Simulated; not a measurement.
# Single-point calculation of SnO

SnO (slab, 8 atoms in the cell), computed with DFT, PBE, dispersion d3bj, plane waves, PAW, no spin polarisation.

The structure derives from a Materials Project entry.

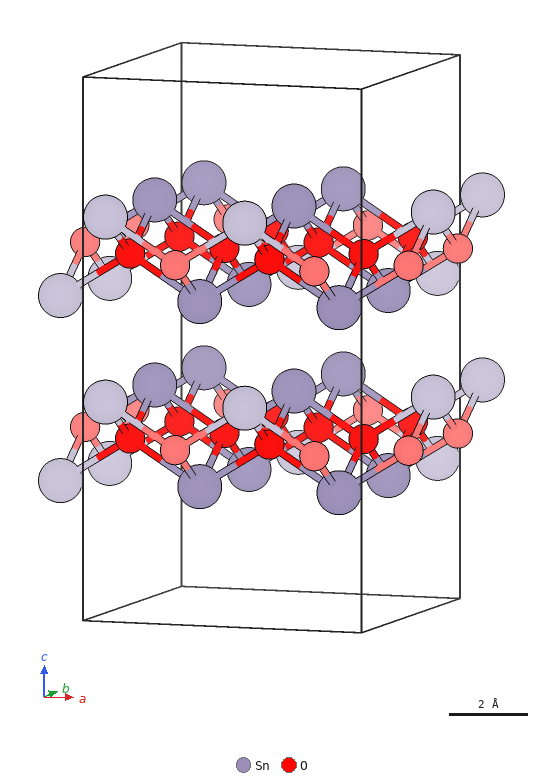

The input geometry (ball-and-stick view of the 2 × 2 repeat of the cell, with the vacuum cut short, seen slightly off an axis; neighbours outside the cell are drawn fainter). An atom can appear more than once, as a periodic image.

### Input file
```yaml
crystal:
  lattice:
    - [3.820559223, -1.44658e-05, 0.0]
    - [1.44658e-05, 3.820559223, 0.0]
    - [0.0, 0.0, 42.0562108187]
  atoms:
    - { symbol: Sn, position: [0.7499972411, 0.2500027589, 0.4147538074] }
    - { symbol: O, position: [0.2499972411, 0.2500027589, 0.442696305] }
    - { symbol: O, position: [0.7499972411, 0.7500027589, 0.442696305] }
    - { symbol: Sn, position: [0.2499972411, 0.7500027589, 0.4705693481] }
    - { symbol: Sn, position: [0.7499972411, 0.2500027589, 0.5294305257] }
    - { symbol: O, position: [0.2499972411, 0.2500027589, 0.5573037778] }
    - { symbol: O, position: [0.7499972411, 0.7500027589, 0.5573037778] }
    - { symbol: Sn, position: [0.2499972411, 0.7500027589, 0.585246153] }
  periodic: [true, true, false]
kpoints:
  mp_grid: { grid: [6, 6, 1] }
hamiltonian:
  xc: pbe
  dispersion: d3bj
scf:
  occupations: { method: tetrahedron_uncorrected }
output:
  forces: true
  eigenvalues: true
  stress: true
```

Hardware: 2 threads of Intel Xeon (Granite Rapids), 32 GiB of memory available, shared host.

Command:
```bash
dft run input.yaml --threads 2 --pin off --max-ram 5120MiB --backend cpu --events-out ev --progress --plain --runs-dir out
```

### Output
```
Warning: the atoms were moved onto the symmetric positions of the space group found under crystal.symmetry.tolerance 1.0e-5 (fractional; no operation is sought that the atoms, as they stand in a round, miss by more than twice it, and no atom is moved by as much as it), and the run uses the moved positions. Before a round's move an operation carried an atom to 5.31e-6 Å from where it should land, the largest such distance. Atom 3 (counting from 0) moved farthest, by 1.51e-5 Å; the longest move in fractions of the cell, of whichever atom, is 0.39 of the tolerance, in 1 round. To run the atoms as typed, lower crystal.symmetry.tolerance until the operations that they miss are no longer found, or set crystal.symmetry.detect: false (a key that needs symmetry detection or time reversal refuses this as the deck is read). The positions used, in the order of the run's atom list: position: [0.75, 0.25, 0.4147538272]; position: [0.25, 0.25, 0.44269626360000003]; position: [0.75, 0.75, 0.44269626360000003]; position: [0.25, 0.75, 0.4705694112]; position: [0.75, 0.25, 0.5294305888]; position: [0.25, 0.25, 0.5573037364]; position: [0.75, 0.75, 0.5573037364]; position: [0.25, 0.75, 0.5852461728];
band count auto-derived: 50 (N_el = 80.0; filled up to band 40; 48 by the electrons, moments and atoms)
Engine: dft, x86_64-unknown-linux-gnu
Pseudopotentials: kind: paw
Pseudopotential: Sn, paw, valence charge 14, recommended cutoff 420 eV (normal), Sn.paw
Pseudopotential: O, paw, valence charge 6, recommended cutoff 420 eV (normal), O.paw
Functional definition: PBE
  parameter kappa = 0.804
  parameter beta = 0.06672455060314922
  exchange = pbe_x(kappa = kappa, mu = beta*pi^2/3)
  correlation = pbe_c(beta = beta)
Crystal: 8 atoms, lattice volume = 613.881 Å³
Basis set: ecut = 420 eV, 11989 PW (Γ), exchange–correlation on 54×54×576 points (8 copies of the dense FFT grid, shifted against one another)
Bands: 50, of which v1, the nominal top of the filled ones, is band 40 counted from 1 (39 counted from 0)
Symmetry: 16 space group operations
Space group: P4/nmm (ITA 129), of the structure as read, at distance tolerance 8.5e-5 Å
k-points: 10 of 36
Non-local potential: Sn, projectors of the file, l = 0: 2, l = 1: 2, l = 2: 2, l = 3: 2
Non-local potential: O, projectors of the file, l = 0: 2, l = 1: 2, l = 2: 1
PAW form: soft (Blöchl's): semilocal exchange-correlation on the pseudo side does not see the compensation charge
PAW one-centre angular grid: Sn, 590 points (default); XC on 64 Gauss nodes
PAW one-centre angular grid: O, 110 points (default); XC on 64 Gauss nodes
Initial density: superposition of atomic densities (neutral atoms: chi_scale 0, normalization atom), corrected by the library's trained network
Initial wavefunctions: pseudopotential atomic-orbital guess
Functional: x = pbe(κ = 0.804, μ = 0.2195149727645171), c = pbe(β = 0.06672455060314922)
SCF iter   1: F=—  HF=-26368.090109 eV  |F-HF|=—  |Δ(HF+E_count)|=         —  Δρ=9.11e-4  dr2=1.45e-2  ethr=1.77e-3  ⟨swp⟩=10.7  Hψ=2678  notcnv=0  defer=2
preconditioner: auto → Resta (q_TF=auto, 1.943 Å⁻¹)  ε∞=1.6  [insulator: Δε(μ)=1.072 eV  Ē_g=18.071 eV  n_scr=78 (ndim 8)  ℏωp=13.4 eV  f_vac=0.738  ε∞_Penn≈1.6  vacuum switching on, ρ_ref=2.4e-2 e/Å³]
SCF iter   2: F=—  HF=-26368.094056 eV  |F-HF|=—  |Δ(HF+E_count)|=   3.95e-3  Δρ=7.25e-4  dr2=7.50e-3  ethr=1.81e-5  ⟨swp⟩=5.1  Hψ=1385  notcnv=0  defer=45
SCF iter   3: F=—  HF=-26368.093588 eV  |F-HF|=—  |Δ(HF+E_count)|=   4.68e-4  Δρ=3.49e-4  dr2=6.33e-4  ethr=9.38e-6  ⟨swp⟩=3.6  Hψ=789  notcnv=0  defer=45
SCF iter   4: F=—  HF=-26368.095368 eV  |F-HF|=—  |Δ(HF+E_count)|=   1.78e-3  Δρ=1.44e-4  dr2=2.26e-4  ethr=7.91e-7  ⟨swp⟩=5.8  Hψ=1184  notcnv=0  defer=45
SCF iter   5: F=—  HF=-26368.095400 eV  |F-HF|=—  |Δ(HF+E_count)|=   3.17e-5  Δρ=5.41e-5  dr2=2.33e-5  ethr=2.82e-7  ⟨swp⟩=4.2  Hψ=856  notcnv=0  defer=45
SCF iter   6: F=—  HF=-26368.095326 eV  |F-HF|=—  |Δ(HF+E_count)|=   7.46e-5  Δρ=1.90e-5  dr2=2.99e-6  ethr=2.91e-8  ⟨swp⟩=4.0  Hψ=1085  notcnv=0  defer=45
SCF iter   7: F=—  HF=-26368.095326 eV  |F-HF|=—  |Δ(HF+E_count)|=   6.94e-7  Δρ=8.00e-6  dr2=8.04e-7  ethr=3.74e-9  ⟨swp⟩=4.2  Hψ=1000  notcnv=0  defer=45
SCF iter   8: F=-26368.095327 eV  HF=-26368.095327 eV  |F-HF|=2.70e-8  |Δ(HF+E_count)|=   4.33e-7  Δρ=1.05e-6  dr2=1.44e-8  ethr=1.25e-10  ⟨swp⟩=12.9  Hψ=3187  notcnv=0
SCF 1 converged in 8 iterations: F = -26368.095327 eV  dr2 = 1.44e-8
  greatest PAW one-centre occupation: 0.993 electrons in one spin orbital (limit 2), on the Sn atom at site 7 (counted from 0), in its partial waves of l = 2
```

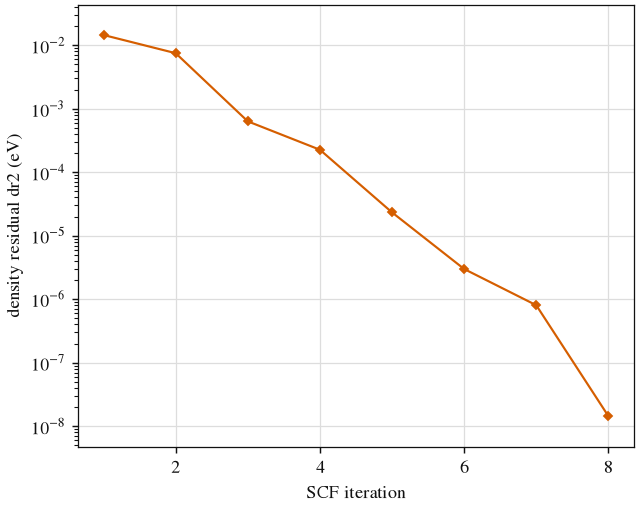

Convergence of the self-consistent field: density residual dr2 against the SCF iteration. The residual falls at every step.

```
SCF converged after 8 iterations
Free energy (F): -26368.095327 eV
Harris-Foulkes:  -26368.095327 eV  (|F-HF|=2.70e-8)
Internal energy: -26368.095327 eV  (E = F + TS)
E sigma→0 (E₀):  -26368.095327 eV
Fermi energy:    -4.553909 eV
--- Per-component energies (eV) ---
  E_band       = -1486.779827
  E_kinetic    = 1446.000632
  E_local      = -301801.896998  (includes V_loc(G=0)·N_el)
  E_nonlocal   = 63.802840
  E_hartree    = 150563.644207
  E_xc         = -1825.310705
  E_vxc        = -760.159335  (∫ρ·V_xc dr)
  E_paw        = -17176.568126  (= ΣΔE_a)
  E_vpaw       = -1561.783874  (= ΣTr[D̂ρ^β])
  E_aug_tail   = 0.009608  (compensation charges beyond the density's cutoff)
  E_ewald      = 142363.680986
  E_disp       = -1.457770  (pairwise vdW)
  E_smearing   = -0.000000  (= −TS)
  E_closure    = -0.000000  (closes the sum)
  Σ components = -26368.095327   (vs F -26368.095327, Δ=0.00e0)
--- Forces (eV/Å), atoms counted from 1 ---
  atom   1  Sn     0.00000000     0.00000000    -0.00016842
  atom   2  O      0.00000000     0.00000000    -0.00013723
  atom   3  O     -0.00000000     0.00000000    -0.00013723
  atom   4  Sn     0.00000000     0.00000000    -0.00029644
  atom   5  Sn     0.00000000     0.00000000     0.00029644
  atom   6  O     -0.00000000     0.00000000     0.00013723
  atom   7  O      0.00000000     0.00000000     0.00013723
  atom   8  Sn     0.00000000     0.00000000     0.00016842
  max |Σ_I F_I| component: 1.11e-16 eV/Å
--- 2D stress c σ (N/m, compression-positive) ---
        0.327229       0.000000       0.000000
       -0.000000       0.327229       0.000000
        0.000000       0.000000       0.000000
  P = ½ c Tr σ = 0.3272 N/m
--- Band table (eV; the first three rows and the last of 10) ---
  k-point 0: bands = ["-26.0205", "-26.0098", "-25.6479", "-25.6391", "-25.6272", "-25.6272", "-25.6052", "-25.5999", "-25.5999", "-25.5883", "-25.5865", "-25.5617", "-25.5507", "-25.5475", "-25.5225", "-25.5225", "-25.5188", "-25.5171", "-25.5117", "-25.5117", "-24.0967", "-24.0773", "-21.5713", "-21.5709", "-12.8957", "-12.0066", "-10.1243", "-10.1243", "-10.0607", "-10.0607", "-9.9415", "-8.2453", "-7.5058", "-7.4689", "-7.1059", "-7.1059", "-7.0969", "-7.0969", "-5.7930", "-4.5553", "-2.3393", "-2.2304", "-2.1305", "-0.7984 (-0.7984°)", "-0.7984 (-0.7984°)", "-0.1549 (-0.1679°)", "-0.1062 (-0.1253°)", "0.1670", "0.5606", "0.5933"]
  k-point 1: bands = ["-26.0062", "-25.9987", "-25.6697", "-25.6472", "-25.6254", "-25.6224", "-25.6185", "-25.6056", "-25.5964", "-25.5953", "-25.5886", "-25.5849", "-25.5724", "-25.5521", "-25.5497", "-25.5466", "-25.5191", "-25.5146", "-25.5042", "-25.5020", "-23.8786", "-23.8591", "-21.7031", "-21.7016", "-12.7442", "-11.9967", "-10.2788", "-10.0905", "-9.9488", "-9.8913", "-9.8792", "-9.0223", "-7.8005", "-7.7500", "-7.3428", "-7.3366", "-7.2670", "-6.7191", "-5.7186", "-4.5539", "-2.1049", "-1.6840 (-1.6840°)", "-1.5873 (-1.5872°)", "-1.4523 (-1.4523°)", "-0.5260 (-0.5260°)", "-0.3095 (-0.3095°)", "0.0948 (0.0900°)", "0.2337 (0.2051°?)", "0.2412", "0.8600"]
  k-point 2: bands = ["-25.9673", "-25.9668", "-25.7964", "-25.7780", "-25.6309", "-25.6261", "-25.6079", "-25.6019", "-25.6007", "-25.5966", "-25.5963", "-25.5921", "-25.5530", "-25.5489", "-25.5375", "-25.5366", "-25.5224", "-25.5168", "-25.4947", "-25.4944", "-23.3485", "-23.3298", "-22.0974", "-22.0902", "-12.3029", "-11.8755", "-10.7092", "-10.4372", "-9.8793", "-9.6642", "-9.4538", "-9.4125", "-8.3934", "-8.3009", "-7.9567", "-7.9532", "-7.2466", "-6.2304", "-5.6449", "-5.3081", "-2.1406", "-1.6726", "-1.4736", "-0.6694 (-0.6694°)", "-0.2870 (-0.2870°)", "-0.2729 (-0.2729°)", "0.2574 (0.2574°)", "1.0712 (1.0481°)", "1.1164", "1.4305"]
  k-point 9: bands = ["-25.9590", "-25.9590", "-25.9407", "-25.9407", "-25.6288", "-25.6288", "-25.5956", "-25.5956", "-25.5921", "-25.5921", "-25.5565", "-25.5565", "-25.5278", "-25.5278", "-25.5217", "-25.5217", "-25.5024", "-25.5024", "-25.4785", "-25.4785", "-22.4514", "-22.4514", "-22.4285", "-22.4285", "-12.9432", "-12.9432", "-12.8719", "-12.8719", "-9.4271", "-9.4271", "-9.1706", "-9.1706", "-6.5490", "-6.5490", "-6.4564", "-6.4564", "-6.4447", "-6.4447", "-5.9680", "-5.9680", "-3.4862", "-3.4862", "-1.6369", "-1.6369", "-0.6831", "-0.6831", "0.7223", "0.7223", "1.4695", "1.4695"]
  ° read free of the cell's end (the report's vacuum.weakly_bound_levels)
  °? not known for the slab's own: over its row's bound_up_to_ev there, or no deeper under its free states than its continued_xc_part_ev in size
```

### Results in brief

| quantity | value |
| --- | --- |
| outcome | converged |
| electrons treated | 80 |
| free energy | −26368.0953 eV |
| Fermi energy | −4.554 eV |
| gap on the k-point mesh | 1.07 eV |
| largest force (length of the vector) | under 0.001 eV/Å |
| wall time | 5.8 s (CPU time 11 s) |
| peak memory | 0.94 GiB |

Settings chosen away from the usual ones: scf.occupations.width removed; scf.occupations.method set to tetrahedron_uncorrected (from gaussian); basis.ecutwfc removed. The program warns: the structure was made exactly symmetric.
